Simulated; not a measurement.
# BH (quintet): one geometry, many settings

What do other methods and options give for BH (quintet) at this geometry, and how long do they take?

Method: the settings change from run to run; program: unnamed code, Gaussian basis.

22 further runs of the same task are left out: 4 for a known fault of the program, 3 that didn't finish, 15 set aside as unsound or not needed.

### Step 1. What is computed

The geometry is a PBE0/def2-TZVP stationary point (not a proven minimum) of the parent state, kept for this charge and spin.

2 atoms, charge 0, spin multiplicity 5.

Atoms are counted from 1 here; the program's logs count them from 0.

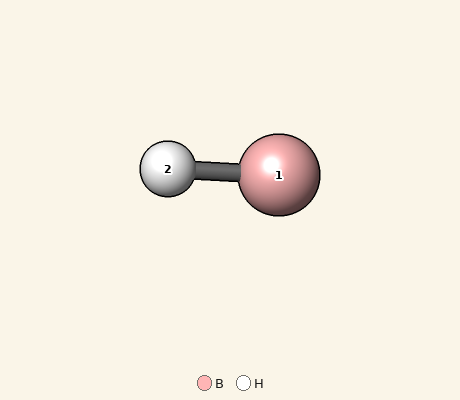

The geometry (boron pink, hydrogen white); atoms are numbered from 1 in the order of the file.

### Step 2. CCSD/def2-SVPD

Contents of in.yaml:

```yaml
crystal:
  periodic: [false, false, false]
  atoms:
    - {symbol: B, position_ang: [0.000000, 0.000000, 0.000000]}
    - {symbol: H, position_ang: [0.000000, 0.000000, 1.194000]}
basis:
  gaussian: {orbitals: def2-SVPD}
magnetization: {spin_polarized: false, initial_magnetization: 4}
hamiltonian: {xc: {name: r2SCAN}}
correlation: {method: ccsd, electrons: outside_noble_gas}
accuracy: high
scf: {lower_state_search: off}
```

Run with:

```
$ dft run in.yaml --threads 1 --pin off --events-out ev --progress --plain --max-ram 2393MiB
```

The log of the run, shortened:

```text
Functional definition: r2SCAN
  name "r2SCAN"
  cite "Furness, Kaplan, Ning, Perdew & Sun, J. Phys. Chem. Lett. 11, 8208 (2020) doi:10.1021/acs.jpclett.0c02405"
  cite "Furness, Kaplan, Ning, Perdew & Sun, J. Phys. Chem. Lett. 11, 9248 (2020) doi:10.1021/acs.jpclett.0c03077"
  parent r2scan
[...]
496 factors; integrals over basis functions are off by at most 2.6e-9 eV
[...]
mean field -679.83380412 eV, -24.9834314934 hartree, gradient 3.8e-8 eV, S^2 6.000000; 0 other end points of the search recorded, 0 dependent functions left out
1 core orbitals not correlated: weight in the atoms' cores, before any rotation towards them, 1.000 or more for the frozen orbitals, at most 0.000 for the correlated occupied ones
reference -677.26970652 eV, -24.8892026448 hartree; 4, 0 occupied and 23, 27 virtual orbitals, 496 factors
second order -0.48960513 eV of doubles, -0.01850059 eV of singles
cycle   1  -0.63308679 eV  change   -1.2e-1 eV  update   2.6e-2
[...]
cycle  15  -0.67889646 eV  change   8.6e-11 eV  update  2.4e-10
Total energy: -677.94860299 eV, -24.9141516296 hartree
Checks for a lower state left out: stability, starts, cluster_reference, orbital_swaps, neighbouring_geometries, increment
```

Wall time 1.6 s (1 thread of Intel Xeon Platinum 8259CL at 2.50GHz, shared host).

From the report: correlation -0.6789 eV; T1 0.010; largest double amplitude 0.03. The orbitals are Kohn-Sham ones, so correlation energy and T1 don't compare with those on Hartree-Fock orbitals.

### Step 3. NEVPT2(4,10)/def2-SVP

Contents of in.yaml:

```yaml
crystal:
  periodic: [false, false, false]
  atoms:
    - {symbol: B, position_ang: [0.000000, 0.000000, 0.000000]}
    - {symbol: H, position_ang: [0.000000, 0.000000, 1.194000]}
basis:
  gaussian: {orbitals: def2-SVP}
magnetization: {spin_polarized: false, initial_magnetization: 4}
correlation: {method: sc_nevpt2, electrons: outside_noble_gas, active_space: {window: {electrons: 4, orbitals: 10}}}
accuracy: high
scf: {lower_state_search: light}
```

Launched as before.

The log of the run:

```text
Functional definition: HF
  name "HF"
  cite "Fock, Z. Phys. 61, 126 (1930) doi:10.1007/BF01340294"
  parent pbe
  exchange = exact_x
  correlation = 0
345 factors; integrals over basis functions are off by at most 2.4e-9 eV
mean field evaluation 1: about -675.8946 eV, gradient 1.1e1 eV
mean field evaluation 2: about -675.8954 eV, gradient 1.1e1 eV
mean field evaluation 4: about -677.2322 eV, gradient 5.1e-1 eV
mean field evaluation 8: about -677.2349 eV, gradient 2.6e-4 eV
mean field -677.23494802 eV, -24.8879252935 hartree, gradient 1.5e-8 eV, S^2 6.000000; 0 other end points of the search recorded, 0 dependent functions left out
reference -677.23494802 eV, -24.8879252935 hartree; 5, 1 occupied and 14, 18 virtual orbitals, 345 factors
state -677.59221105 eV, -24.9010544676 hartree
state -677.59221105 eV, -24.9010544676 hartree; corrected -677.75019293 eV, -24.9068601947 hartree
Total energy: -677.75019293 eV, -24.9068601947 hartree
```

It took 3.2 s on 1 thread of Intel Xeon Platinum 8259CL at 2.50GHz, shared host.

From the report: 210 determinants; active occupations 1.00, 0.99, 0.99, 0.99, 0.00, 0.00, 0.00, 0.00, 0.00, 0.00.

### Step 4. MP2 on UHF/STO-3G

Contents of in.yaml:

```yaml
crystal:
  periodic: [false, false, false]
  atoms:
    - {symbol: B, position_ang: [0.000000, 0.000000, 0.000000]}
    - {symbol: H, position_ang: [0.000000, 0.000000, 1.194000]}
basis:
  gaussian: {orbitals: STO-3G, point_charges: [{charge: 0.50, position_ang: [2.986, -0.010, -0.715]}]}
magnetization: {spin_polarized: true, initial_magnetization: 4}
correlation: {method: mp2, electrons: outside_noble_gas}
```

Same command.

The log of the run:

```text
Functional definition: HF
  name "HF"
  cite "Fock, Z. Phys. 61, 126 (1930) doi:10.1007/BF01340294"
  parent pbe
  exchange = exact_x
  correlation = 0
72 factors; integrals over basis functions are off by at most 9.2e-7 eV
mean field evaluation 1: about -666.4977 eV, gradient 3.9e0 eV
mean field evaluation 2: about -666.5119 eV, gradient 3.9e0 eV
mean field evaluation 4: about -666.6262 eV, gradient 1.1e-1 eV
mean field evaluation 8: about -666.6262 eV, gradient 8.3e-6 eV
mean field -666.62621135 eV, -24.4980614116 hartree, gradient 8.3e-6 eV, S^2 6.000003; 0 other end points of the search recorded, 0 dependent functions left out
1 core orbitals not correlated: weight in the atoms' cores, before any rotation towards them, 1.000 or more for the frozen orbitals, at most 0.000 for the correlated occupied ones
reference -666.62621135 eV, -24.4980614116 hartree; 4, 0 occupied and 1, 5 virtual orbitals, 72 factors
second order 0.00000000 eV of doubles, -0.00000000 eV of singles
Total energy: -666.62621135 eV, -24.4980614116 hartree
```

Run time: 0.06 s. Hardware: 1 thread of Intel Xeon Platinum 8259CL at 2.50GHz, shared host.

From the report: ⟨S²⟩ of the determinant 6.000 (pure quintet: 6.00).

### Step 5. MRCISD+Q(relaxed)(4,5)/def2-SVP

Contents of in.yaml:

```yaml
crystal:
  periodic: [false, false, false]
  atoms:
    - {symbol: B, position_ang: [0.000000, 0.000000, 0.000000]}
    - {symbol: H, position_ang: [0.000000, 0.000000, 1.194000]}
basis:
  gaussian: {orbitals: def2-SVP}
magnetization: {spin_polarized: false, initial_magnetization: 4}
correlation: {method: fic_mrcisd_q_relaxed, electrons: valence, active_space: {window: {electrons: 4, orbitals: 5}}}
scf: {lower_state_search: off}
```

The command is unchanged.

The log of the run, shortened:

```text
Functional definition: HF
  name "HF"
  cite "Fock, Z. Phys. 61, 126 (1930) doi:10.1007/BF01340294"
  parent pbe
[...]
197 factors; integrals over basis functions are off by at most 1.2e-3 eV
[...]
mean field -677.23492175 eV, -24.8879243279 hartree, gradient 1.5e-6 eV, S^2 6.000000; 0 other end points of the search recorded, 0 dependent functions left out
reference -677.23492175 eV, -24.8879243279 hartree; 5, 1 occupied and 14, 18 virtual orbitals, 197 factors
state -677.23492175 eV, -24.8879243279 hartree
contracted CI cycle   1: correlation 0.00000000 eV, 0.0000000000 hartree, residual 5.33e0 eV
contracted CI cycle   2: correlation -0.56274928 eV, -0.0206806545 hartree, residual 6.88e-1 eV
contracted CI cycle   3: correlation -0.57293175 eV, -0.0210548535 hartree, residual 1.24e-1 eV
contracted CI cycle   4: correlation -0.57327728 eV, -0.0210675515 hartree, residual 2.56e-2 eV
contracted CI cycle   5: correlation -0.57329242 eV, -0.0210681077 hartree, residual 5.75e-3 eV
contracted CI cycle   6: correlation -0.57329330 eV, -0.0210681403 hartree, residual 1.49e-3 eV
contracted CI cycle   7: correlation -0.57329335 eV, -0.0210681421 hartree, residual 2.96e-4 eV
state -677.23492175 eV, -24.8879243279 hartree; corrected -677.81585000 eV, -24.9092730475 hartree
WARN: 1 active orbitals are nearly empty or full. The corrections depend on them more than the energy does, and are more stable in an active space without them
Total energy: -677.81585000 eV, -24.9092730475 hartree
Checks for a lower state left out: stability, starts, cluster_reference, orbital_swaps, neighbouring_geometries, increment
```

It took 0.48 s on 1 thread of Intel Xeon Platinum 8259CL at 2.50GHz, shared host.

From the report: 3 determinants; active occupations 1.00, 1.00, 1.00, 1.00, 0.00. The report marks this result as in doubt.

### Step 6. MP2 on UHF/def2-SVPD

Contents of in.yaml:

```yaml
crystal:
  periodic: [false, false, false]
  atoms:
    - {symbol: B, position_ang: [0.000000, 0.000000, 0.000000]}
    - {symbol: H, position_ang: [0.000000, 0.000000, 1.194000]}
basis:
  gaussian: {orbitals: def2-SVPD}
magnetization: {spin_polarized: true, initial_magnetization: 4}
correlation: {method: mp2, electrons: all}
```

Same command.

The log of the run:

```text
Functional definition: HF
  name "HF"
  cite "Fock, Z. Phys. 61, 126 (1930) doi:10.1007/BF01340294"
  parent pbe
  exchange = exact_x
  correlation = 0
280 factors; integrals over basis functions are off by at most 9.5e-4 eV
mean field evaluation 1: about -676.8351 eV, gradient 6.7e0 eV
mean field evaluation 2: about -676.8359 eV, gradient 6.7e0 eV
mean field evaluation 4: about -677.3040 eV, gradient 3.3e-1 eV
mean field evaluation 8: about -677.3057 eV, gradient 6.9e-5 eV
mean field -677.30572629 eV, -24.8905263468 hartree, gradient 1.8e-6 eV, S^2 6.000003; 0 other end points of the search recorded, 0 dependent functions left out
reference -677.30572629 eV, -24.8905263468 hartree; 5, 1 occupied and 23, 27 virtual orbitals, 280 factors
second order -0.52188674 eV of doubles, -0.00000000 eV of singles
Total energy: -677.82761303 eV, -24.9097053308 hartree
```

It took 0.15 s on 1 thread of Intel Xeon Platinum 8259CL at 2.50GHz, shared host.

From the report: ⟨S²⟩ of the determinant 6.000 (pure quintet: 6.00).

### Step 7. CCSD(T) on ROHF/def2-TZVP

Contents of in.yaml:

```yaml
crystal:
  periodic: [false, false, false]
  atoms:
    - {symbol: B, position_ang: [0.000000, 0.000000, 0.000000]}
    - {symbol: H, position_ang: [0.000000, 0.000000, 1.194000]}
basis:
  gaussian: {orbitals: def2-TZVP}
magnetization: {spin_polarized: false, initial_magnetization: 4}
correlation: {method: ccsd_t, electrons: outside_noble_gas}
scf: {lower_state_search: off}
output: {forces: true}
```

The command is unchanged.

The log of the run, shortened:

```text
Functional definition: HF
  name "HF"
  cite "Fock, Z. Phys. 61, 126 (1930) doi:10.1007/BF01340294"
  parent pbe
[...]
242 factors; integrals over basis functions are off by at most 1.2e-3 eV
[...]
mean field -677.96207259 eV, -24.9146466285 hartree, gradient 2.0e-6 eV, S^2 6.000000; 0 other end points of the search recorded, 0 dependent functions left out
1 core orbitals not correlated: weight in the atoms' cores, before any rotation towards them, 1.000 or more for the frozen orbitals, at most 0.000 for the correlated occupied ones
reference -677.96207259 eV, -24.9146466285 hartree; 4, 0 occupied and 32, 36 virtual orbitals, 242 factors
second order -0.57389316 eV of doubles, -0.00000004 eV of singles
cycle   1  -0.71264770 eV  change   -1.4e-1 eV  update   2.7e-2
[...]
cycle   8  -0.76649038 eV  change   -2.0e-6 eV  update   3.7e-7
perturbative correction -0.00846014 eV, -0.0003109045 hartree
[...]
Total energy: -678.73702311 eV, -24.9431255350 hartree
Atom 0 at     0.000000     0.000000     0.000000 Å, force    -0.000000    -0.000000    -4.603649 eV/Å
Atom 1 at     0.000000     0.000000     1.194000 Å, force     0.000000    -0.000000     4.603649 eV/Å
Dipole moment:     0.000000     0.000000     0.459219 e Å
Checks for a lower state left out: starts, cluster_reference, orbital_swaps, neighbouring_geometries, increment
```

It took 0.69 s on 1 thread of Intel Xeon Platinum 8259CL at 2.50GHz, shared host.

From the report: correlation -0.7750 eV; T1 0.006; largest double amplitude 0.04.

### Step 8. The runs in one table

 † marks a result that the program doubts.

| level | correlated | functions | energy (eV) | time |
| --- | --- | --- | --- | --- |
| CCSD/def2-SVPD (on r2SCAN orbitals) | outside noble gas | 28 | -677.9486 | 1.6 s |
| NEVPT2(4,10)/def2-SVP | outside noble gas | 19 | -677.7502 | 3.2 s |
| MP2 on UHF/STO-3G (beside a point charge) | outside noble gas | 6 | -666.6262 | 0.06 s |
| MRCISD+Q(relaxed)(4,5)/def2-SVP † | valence | 19 | -677.8159 | 0.48 s |
| MP2 on UHF/def2-SVPD | all | 28 | -677.8276 | 0.15 s |
| CCSD(T) on ROHF/def2-TZVP | outside noble gas | 37 | -678.7370 | 0.69 s |

### Step 9. What came out

| quantity | value |
| --- | --- |
| runs | 6 |
| quickest | MP2 on UHF/STO-3G (beside a point charge), 0.06 s |
| slowest | NEVPT2(4,10)/def2-SVP, 3.2 s |

In words: Total energies in different bases, with other cores or another treatment of relativity can't be set against each other. NEVPT2(4,10)/def2-SVP took 53 times as long as MP2 on UHF/STO-3G (beside a point charge); the jobs differ in more than the method.
